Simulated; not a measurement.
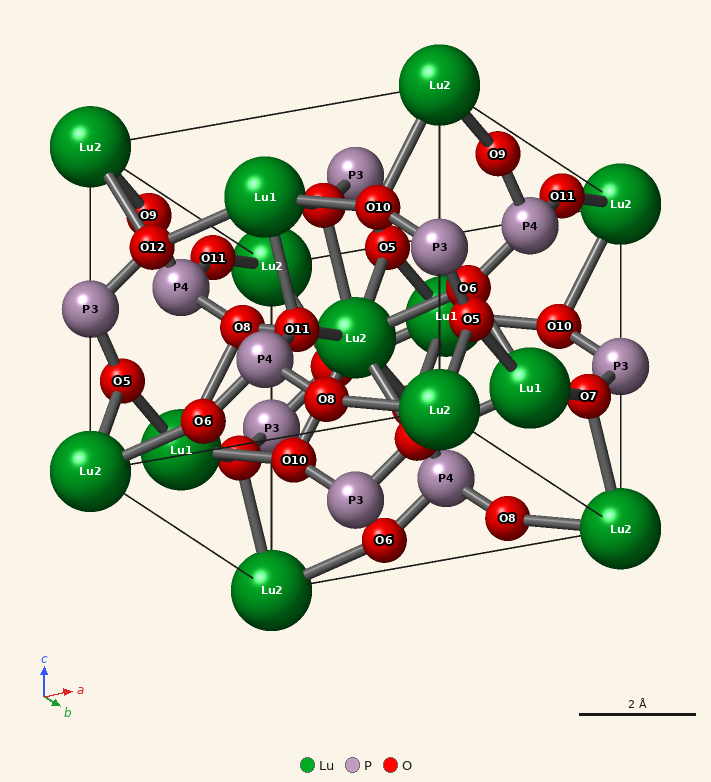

Fig. 1: The structure (ball-and-stick view of the cell 2 times as large as that of the calculation, set on its symmetry axes, seen at an oblique angle; atoms are numbered from 1 in the order of the input).

**Field-gradient calculation of LuPO4**

System: LuPO4 (I4₁/amd, 12 atoms in the cell).
Method: DFT, PBE, plane waves, PAW, no spin polarisation.

The structure derives from an entry of the Crystallography Open Database. Figures and captions count atoms from 1; the log counts them from 0 in places.

Input:
```yaml
crystal:
  lattice:
    - [-3.41475, 3.41475, 2.99905]
    - [3.41475, -3.41475, 2.99905]
    - [3.41475, 3.41475, -2.99905]
  atoms:
    - { symbol: Lu, position: [0.75, 0.25, 0.5] }
    - { symbol: Lu, position: [0.0, 0.0, 0.0] }
    - { symbol: P, position: [0.5, 0.5, 0.0] }
    - { symbol: P, position: [0.25, 0.75, 0.5] }
    - { symbol: O, position: [0.5199, 0.3431, 0.1768] }
    - { symbol: O, position: [0.0931, 0.4163, 0.3232] }
    - { symbol: O, position: [0.1663, 0.3431, 0.8232] }
    - { symbol: O, position: [0.0931, 0.7699, 0.6768] }
    - { symbol: O, position: [0.2301, 0.9069, 0.3232] }
    - { symbol: O, position: [0.6569, 0.4801, 0.8232] }
    - { symbol: O, position: [0.5837, 0.9069, 0.6768] }
    - { symbol: O, position: [0.6569, 0.8337, 0.1768] }
  symmetry: { detect: false }
kpoints:
  mp_grid: { grid: [5, 5, 5] }
scf:
  occupations: { method: tetrahedron_uncorrected }
  n_extra_bands: 32
hamiltonian:
  xc: pbe
  pseudopotentials: { kind: paw }
output:
  forces: true
  stress: true
  populations: true
  efg:
    quadrupole_moments_barn: { Lu: 3.49, O: -0.02558 }
    contact_densities: true
```

Run on 1 thread of Arm Neoverse V1, 24 GiB of memory available, shared host.

Run as:
```bash
dft run input.yaml --threads 1 --pin off --max-ram 2560MiB --backend cpu --events-out ev --progress --plain --runs-dir out
```

Output:
```
Lu: projections on atomic orbitals take those of the free atom [Kr 4d10] 4f14 5s2 5p6 5d1 6s2, of charge +0.00 (hamiltonian.pseudopotentials.projection_atoms); the dataset's partial waves leave at most 5.1e-5 of an orbital's norm unspanned inside its sphere
scf.n_extra_bands = 32 over 54 filled bands (N_el = 108.0): the run solves 86 bands
Lu: output.efg is read without spin–orbit coupling, which moves field gradients at and beside such atoms by some per cent and up to a factor of two; PAW files take it under magnetization.noncollinear and magnetization.spin_orbit
Engine: dft, aarch64-unknown-linux-gnu
Pseudopotentials: kind: paw
Pseudopotential: Lu, paw, valence charge 25, recommended cutoff 420 eV (normal), Lu.paw
Pseudopotential: P, paw, valence charge 5, recommended cutoff 420 eV (normal), P.paw
Pseudopotential: O, paw, valence charge 6, recommended cutoff 420 eV (normal), O.paw
Functional definition: PBE
  parameter kappa = 0.804
  parameter beta = 0.06672455060314922
  exchange = pbe_x(kappa = kappa, mu = beta*pi^2/3)
  correlation = pbe_c(beta = beta)
Crystal: 12 atoms, lattice volume = 139.882 Å³
Basis set: ecut = 420 eV, 2783 PW (Γ), exchange–correlation on 80×80×80 points (8 copies of the dense FFT grid, shifted against one another)
Bands: 86, of which v1, the nominal top of the filled ones, is band 54 counted from 1 (53 counted from 0)
Symmetry: 1 space group operations
k-points: 63 of 125 (time reversal used)
Non-local potential: Lu, projectors of the file, l = 0: 3, l = 1: 2, l = 2: 2, l = 3: 3
Non-local potential: P, projectors of the file, l = 0: 2, l = 1: 2, l = 2: 2
Non-local potential: O, projectors of the file, l = 0: 2, l = 1: 2, l = 2: 1
PAW form: soft (Blöchl's): semilocal exchange-correlation on the pseudo side does not see the compensation charge
PAW one-centre angular grid: Lu, 590 points (default); XC on 64 Gauss nodes
PAW one-centre angular grid: P, 110 points (default); XC on 64 Gauss nodes
PAW one-centre angular grid: O, 110 points (default); XC on 64 Gauss nodes
Initial density: superposition of atomic densities (neutral atoms: chi_scale 0, normalization atom), corrected by the library's trained network
Initial wavefunctions: pseudopotential atomic-orbital guess
Functional: x = pbe(κ = 0.804, μ = 0.2195149727645171), c = pbe(β = 0.06672455060314922)
SCF iter   1: F=—  HF=-35531.334851 eV  |F-HF|=—  |Δ(HF+E_count)|=         —  Δρ=3.04e-3  dr2=1.77e-3  ethr=1.77e-3  ⟨swp⟩=6.8  Hψ=27014  notcnv=0  defer=574
preconditioner: auto → Resta (q_TF=auto, 2.613 Å⁻¹)  ε∞=3.7  [insulator: Δε(μ)=6.055 eV  Ē_g=19.378 eV  n_scr=46 (ndim 8)  ℏωp=32.0 eV  f_vac=0.080  ε∞_Penn≈3.7]
SCF iter   2: F=—  HF=-35531.337540 eV  |F-HF|=—  |Δ(HF+E_count)|=   2.69e-3  Δρ=1.59e-3  dr2=6.39e-4  ethr=1.64e-6  ⟨swp⟩=3.7  Hψ=13512  notcnv=0  defer=1514
SCF iter   3: F=—  HF=-35531.338064 eV  |F-HF|=—  |Δ(HF+E_count)|=   5.24e-4  Δρ=4.26e-4  dr2=1.49e-4  ethr=5.91e-7  ⟨swp⟩=3.0  Hψ=8262  notcnv=0  defer=1514
SCF iter   4: F=—  HF=-35531.337984 eV  |F-HF|=—  |Δ(HF+E_count)|=   7.97e-5  Δρ=1.26e-4  dr2=2.38e-5  ethr=1.38e-7  ⟨swp⟩=3.0  Hψ=8552  notcnv=0  defer=1514
SCF iter   5: F=—  HF=-35531.338007 eV  |F-HF|=—  |Δ(HF+E_count)|=   2.31e-5  Δρ=7.34e-5  dr2=7.46e-6  ethr=2.21e-8  ⟨swp⟩=2.9  Hψ=8096  notcnv=0  defer=1514
SCF iter   6: F=—  HF=-35531.338010 eV  |F-HF|=—  |Δ(HF+E_count)|=   2.87e-6  Δρ=2.68e-5  dr2=8.39e-7  ethr=6.91e-9  ⟨swp⟩=3.0  Hψ=7513  notcnv=0  defer=1514
SCF iter   7: F=—  HF=-35531.338011 eV  |F-HF|=—  |Δ(HF+E_count)|=   7.75e-7  Δρ=1.31e-5  dr2=3.19e-7  ethr=7.77e-10  ⟨swp⟩=3.0  Hψ=7775  notcnv=0  defer=1514
SCF iter   8: F=-35531.338011 eV  HF=-35531.338011 eV  |F-HF|=1.68e-8  |Δ(HF+E_count)|=   4.30e-9  Δρ=4.33e-6  dr2=2.80e-8  ethr=9.26e-11  ⟨swp⟩=8.5  Hψ=29704  notcnv=0
SCF 1 converged in 8 iterations: F = -35531.338011 eV  dr2 = 2.80e-8
  greatest PAW one-centre occupation: 0.997 electrons in one spin orbital (limit 2), on the Lu atom at site 0 (counted from 0), in its partial waves of l = 0
```

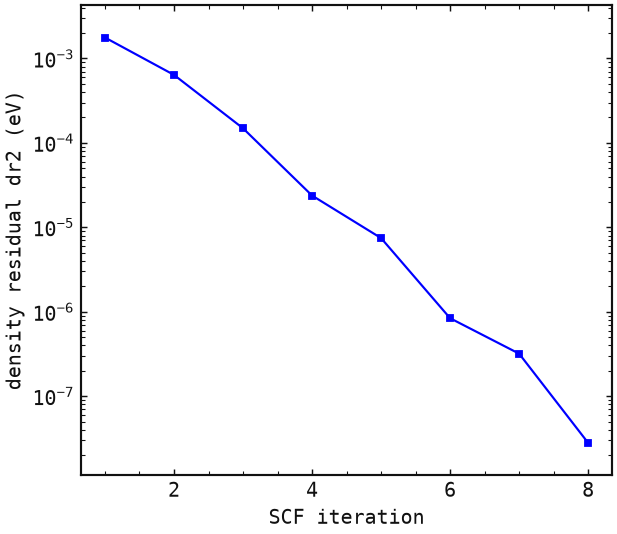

Fig. 2: Convergence of the self-consistent field: density residual dr2 against the SCF iteration. The residual falls at every step.

```
SCF converged after 8 iterations
Free energy (F): -35531.338011 eV
Harris-Foulkes:  -35531.338011 eV  (|F-HF|=1.68e-8)
Internal energy: -35531.338011 eV  (E = F + TS)
E sigma→0 (E₀):  -35531.338011 eV
Fermi energy:    8.354935 eV
--- Per-component energies (eV) ---
  E_band       = -107.071052
  E_kinetic    = 2419.140037
  E_local      = -17643.564070  (includes V_loc(G=0)·N_el)
  E_nonlocal   = 1599.556587
  E_hartree    = 7259.397553
  E_xc         = -1159.404098
  E_vxc        = -1404.211899  (∫ρ·V_xc dr)
  E_paw        = -17155.019135  (= ΣΔE_a)
  E_vpaw       = 403.189493  (= ΣTr[D̂ρ^β])
  E_aug_tail   = 0.020293  (compensation charges beyond the density's cutoff)
  E_ewald      = -10851.465178
  E_smearing   = -0.000000  (= −TS)
  E_closure    = 0.000000  (closes the sum)
  Σ components = -35531.338011   (vs F -35531.338011, Δ=0.00e0)
--- Forces (eV/Å), atoms counted from 1 ---
  atom   1  Lu     0.00000031    -0.00000142    -0.00000122
  atom   2  Lu    -0.00000229     0.00000080    -0.00000042
  atom   3  P      0.00000040     0.00000093    -0.00000005
  atom   4  P      0.00000081    -0.00000019     0.00000036
  atom   5  O      0.00000018     0.76339654    -0.95793890
  atom   6  O     -0.76339869     0.00000009    -0.95794077
  atom   7  O      0.00000007    -0.76339832    -0.95794074
  atom   8  O      0.76339734     0.00000002    -0.95793899
  atom   9  O      0.00000040    -0.76339700     0.95793986
  atom  10  O     -0.76339795     0.00000028     0.95794015
  atom  11  O      0.00000033     0.76339730     0.95793983
  atom  12  O      0.76339727     0.00000030     0.95793925
  max |Σ_I F_I| component: 1.82e-6 eV/Å
--- Stress (GPa, compression-positive) ---
        4.495130      -0.000000       0.000002
       -0.000000       4.495123       0.000002
        0.000002       0.000002       5.543022
  P = ⅓ Tr σ = 4.8444 GPa (48.444 kbar)
--- PAW observables at the nuclei: V_zz in 10²¹ V/m², potentials from the cell's mean, atoms counted from 1 ---
  atom   1  Lu V_zz =    -2.425891   η = 0.0000   by run symmetry: not_imposed   C_q = -204.7156 MHz
            electrostatic potential = -13866.263409 V   contact ρ = 6964787.293748 e/Å³
  atom   2  Lu V_zz =    -2.425892   η = 0.0000   by run symmetry: not_imposed   C_q = -204.7158 MHz
            electrostatic potential = -13866.263395 V   contact ρ = 6964787.293807 e/Å³
  atom   3  P  V_zz =    -0.330712   η = 0.0000   by run symmetry: not_imposed
            electrostatic potential = -1493.583057 V   contact ρ = 16007.059068 e/Å³
  atom   4  P  V_zz =    -0.330712   η = 0.0000   by run symmetry: not_imposed
            electrostatic potential = -1493.583057 V   contact ρ = 16007.059068 e/Å³
  atom   5  O  V_zz =    +8.775265   η = 0.2916   by run symmetry: not_imposed   C_q = -5.4277 MHz
            electrostatic potential = -625.003102 V   contact ρ = 2155.414932 e/Å³
  atom   6  O  V_zz =    +8.775261   η = 0.2916   by run symmetry: not_imposed   C_q = -5.4277 MHz
            electrostatic potential = -625.003069 V   contact ρ = 2155.414923 e/Å³
  atom   7  O  V_zz =    +8.775262   η = 0.2916   by run symmetry: not_imposed   C_q = -5.4277 MHz
            electrostatic potential = -625.003077 V   contact ρ = 2155.414925 e/Å³
  atom   8  O  V_zz =    +8.775264   η = 0.2916   by run symmetry: not_imposed   C_q = -5.4277 MHz
            electrostatic potential = -625.003098 V   contact ρ = 2155.414931 e/Å³
  atom   9  O  V_zz =    +8.775264   η = 0.2916   by run symmetry: not_imposed   C_q = -5.4277 MHz
            electrostatic potential = -625.003096 V   contact ρ = 2155.414930 e/Å³
  atom  10  O  V_zz =    +8.775262   η = 0.2916   by run symmetry: not_imposed   C_q = -5.4277 MHz
            electrostatic potential = -625.003082 V   contact ρ = 2155.414927 e/Å³
  atom  11  O  V_zz =    +8.775263   η = 0.2916   by run symmetry: not_imposed   C_q = -5.4277 MHz
            electrostatic potential = -625.003090 V   contact ρ = 2155.414929 e/Å³
  atom  12  O  V_zz =    +8.775264   η = 0.2916   by run symmetry: not_imposed   C_q = -5.4277 MHz
            electrostatic potential = -625.003093 V   contact ρ = 2155.414929 e/Å³
--- Band table (eV; the first three rows and the last of 63) ---
  k-point 0: bands = ["-45.1357", "-45.1273", "-16.0609", "-16.0609", "-16.0125", "-15.9504", "-15.8545", "-15.8545", "-12.2873", "-11.7659", "-9.4155", "-9.4118", "-9.1676", "-9.1676", "-9.0415", "-9.0415", "-0.0333", "1.1331", "2.4337", "2.7762", "2.7762", "3.2488", "3.7196", "3.7196", "4.2050", "4.6759", "5.1741", "5.3133", "5.3583", "5.3583", "6.0397", "6.0397", "6.1665", "6.1665", "6.1973", "6.1973", "6.2012", "6.2479", "6.2524", "6.2887", "6.3277", "6.4476", "6.4476", "6.4763", "6.9962", "7.1685", "7.1835", "7.1835", "7.5399", "7.5399", "7.8981", "7.9139", "7.9139", "8.3549", "14.4089", "14.9187", "15.9081", "15.9216", "15.9409", "15.9409", "16.3015", "16.3015", "16.7253", "16.8996", "17.7589", "18.5299", "18.6601", "18.6601", "19.1501", "19.1501", "19.8088", "21.0015", "21.4971", "21.8081", "21.8492", "21.8492", "22.1826", "22.5623", "22.5623", "23.1201", "24.6129", "25.2352", "25.4948", "25.8488", "25.8488", "26.0021"]
  k-point 1: bands = ["-45.1349", "-45.1281", "-16.0825", "-16.0469", "-15.9868", "-15.9651", "-15.8816", "-15.8435", "-12.2017", "-11.7794", "-9.3969", "-9.3835", "-9.2126", "-9.1910", "-9.1116", "-9.0720", "0.2078", "1.2273", "2.5883", "2.7025", "2.7411", "3.3793", "3.5049", "3.5092", "4.3858", "4.8050", "5.2092", "5.3579", "5.3769", "5.4042", "6.0218", "6.1033", "6.1293", "6.1442", "6.1705", "6.1917", "6.1992", "6.2486", "6.2635", "6.2927", "6.3219", "6.3665", "6.4194", "6.4297", "6.8899", "6.9419", "7.0727", "7.0814", "7.4757", "7.5326", "7.8793", "7.9120", "7.9190", "8.2425", "14.7246", "14.9282", "15.5684", "15.8215", "15.8740", "16.0461", "16.0876", "16.6276", "16.9963", "17.5118", "17.9225", "18.4989", "18.5366", "18.6311", "19.5245", "19.7516", "19.7542", "20.6672", "20.9459", "21.1398", "21.3790", "21.6529", "22.3448", "22.7793", "22.9979", "23.4301", "24.9117", "25.2861", "25.3525", "25.5539", "25.8492", "25.9142"]
  k-point 2: bands = ["-45.1328", "-45.1302", "-16.0821", "-16.0450", "-16.0057", "-15.9435", "-15.8981", "-15.8521", "-12.0111", "-11.8492", "-9.3555", "-9.3263", "-9.2757", "-9.2379", "-9.2214", "-9.1514", "0.7827", "1.2493", "2.6623", "2.8348", "2.9721", "3.0199", "3.1328", "3.3510", "4.7298", "4.9763", "5.1247", "5.5114", "5.6371", "5.7411", "5.7537", "6.0663", "6.1026", "6.1077", "6.1746", "6.1831", "6.1964", "6.2556", "6.2660", "6.2736", "6.3189", "6.3335", "6.3578", "6.4474", "6.4576", "6.6292", "6.7273", "6.8144", "7.6113", "7.6459", "7.7799", "7.8290", "7.9435", "8.0330", "14.6532", "14.9668", "15.7752", "15.7850", "15.8576", "15.9984", "16.3990", "17.1835", "17.1996", "17.9377", "18.0368", "18.0964", "18.9425", "18.9548", "19.8462", "19.8472", "19.9490", "20.2575", "20.3631", "20.5285", "21.5602", "21.6557", "22.2504", "22.4988", "23.1535", "23.1582", "24.8081", "24.9331", "25.1623", "25.4502", "25.9069", "26.0464"]
  k-point 62: bands = ["-45.1337", "-45.1292", "-16.0970", "-16.0455", "-16.0253", "-15.9280", "-15.9006", "-15.8455", "-12.0090", "-11.7572", "-9.5110", "-9.4100", "-9.2566", "-9.1988", "-9.1813", "-9.0898", "0.5920", "1.1557", "2.7252", "2.8073", "2.8780", "3.0913", "3.3505", "3.5362", "4.7215", "4.9525", "5.1086", "5.4096", "5.4638", "5.6452", "5.8970", "6.0710", "6.1186", "6.1341", "6.1654", "6.2007", "6.2024", "6.2186", "6.2519", "6.2823", "6.2955", "6.3577", "6.4245", "6.4367", "6.5603", "6.7248", "6.8989", "7.0199", "7.1839", "7.4680", "7.8014", "7.8788", "7.9686", "8.1234", "14.7807", "15.2297", "15.5004", "15.9887", "16.0362", "16.1558", "16.3226", "16.8648", "17.0946", "17.8433", "17.9413", "18.3140", "18.5660", "18.7342", "19.4949", "19.7552", "20.0476", "20.0948", "20.7809", "20.8736", "21.1527", "21.5694", "22.1710", "22.7061", "23.2268", "23.7650", "24.2217", "24.8676", "25.1456", "25.3407", "25.8232", "26.0119"]
--- Löwdin populations: 12 sites ---
  site symbol       q [e]
     0     Lu     23.8466
     1     Lu     23.8466
     2      P      2.8008
     3      P      2.8008
     4      O      6.7296
     5      O      6.7296
     6      O      6.7296
     7      O      6.7296
     8      O      6.7296
     9      O      6.7296
    10      O      6.7296
    11      O      6.7296
  spilling = 0.008042 (of n_electrons = 108.000000)
```

File populations.tsv:
```
# site	symbol	l	j	q
# orbitals = lowdin
# n_electrons = 108.000000
# spilling = 0.008042
# projection_atom_Lu: [Kr 4d10] 4f14 5s2 5p6 5d1 6s2
0	Lu	0_5S	-	1.987521
0	Lu	0_6S	-	0.348266
0	Lu	1_5P	-	5.985943
0	Lu	2_5D	-	1.529306
0	Lu	3_4F	-	13.995549
1	Lu	0_5S	-	1.987521
1	Lu	0_6S	-	0.348266
1	Lu	1_5P	-	5.985943
1	Lu	2_5D	-	1.529306
1	Lu	3_4F	-	13.995549
2	P	0_3S	-	0.762423
2	P	1_3P	-	2.038377
3	P	0_3S	-	0.762423
3	P	1_3P	-	2.038377
4	O	0_2S	-	1.654607
4	O	1_2P	-	5.074975
5	O	0_2S	-	1.654607
5	O	1_2P	-	5.074974
6	O	0_2S	-	1.654607
6	O	1_2P	-	5.074975
7	O	0_2S	-	1.654607
7	O	1_2P	-	5.074975
8	O	0_2S	-	1.654607
8	O	1_2P	-	5.074975
9	O	0_2S	-	1.654607
9	O	1_2P	-	5.074975
10	O	0_2S	-	1.654607
10	O	1_2P	-	5.074975
11	O	0_2S	-	1.654607
11	O	1_2P	-	5.074975
```

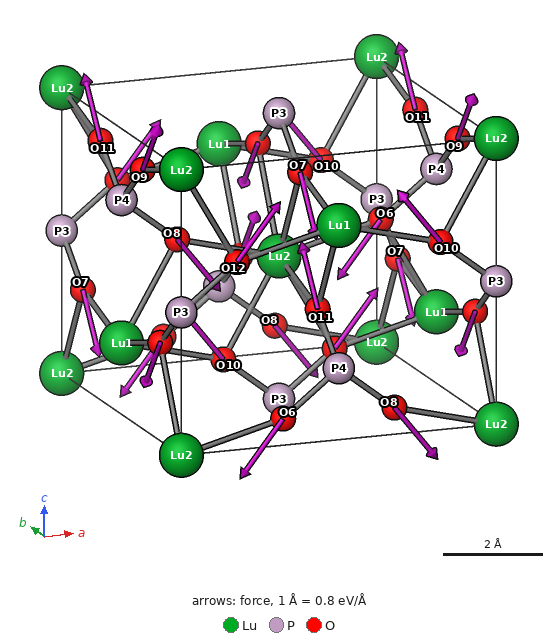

Fig. 3: Forces on the atoms as pink arrows (ball-and-stick view of the cell 2 times as large as that of the calculation, set on its symmetry axes, seen slightly off an axis; atoms are numbered from 1 in the order of the input). The largest act on all 8 O atoms (1.22 eV/Å). The geometry is not a stationary point of this energy.

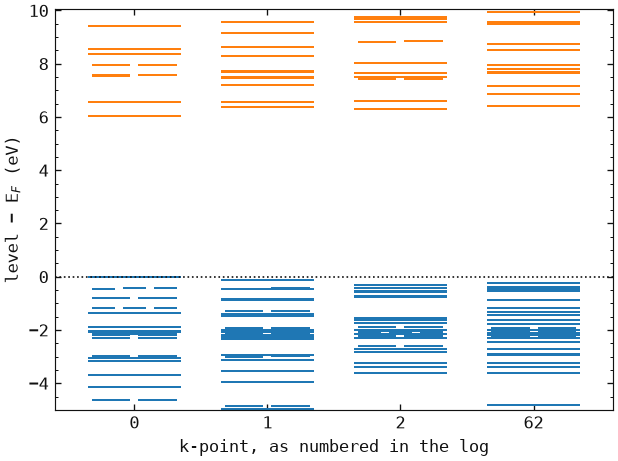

Fig. 4: Kohn–Sham levels near the Fermi level (dotted) at the few k-points that the log prints; levels within 0.02 eV of each other stand side by side. Among these points the highest filled and lowest empty levels are 6.05 eV apart, which is the gap on the mesh.

Summary:

- outcome: converged
- space group (tolerance 0.01 Å): I4₁/amd (141)
- electrons treated: 108
- free energy: −35531.3380 eV
- Fermi energy: 8.355 eV
- gap on the k-point mesh: 6.05 eV
- pressure: 4.84 GPa
- field gradient V_zz (10²¹ V/m²): Lu −2.43, Lu −2.43, P −0.33, P −0.33, O 8.78, O 8.78, O 8.78, O 8.78 (the first 8 of 12 sites)
- largest force (length of the vector): 1.225 eV/Å
- wall time: 1.9 min
- peak memory: 0.78 GiB

Remarks:

Settings chosen away from the usual ones: scf.n_extra_bands = 32, scf.occupations.width = null, scf.occupations.method = "tetrahedron_uncorrected", crystal.symmetry = {"detect": false}. The program warns: the field gradients leave out spin–orbit coupling.
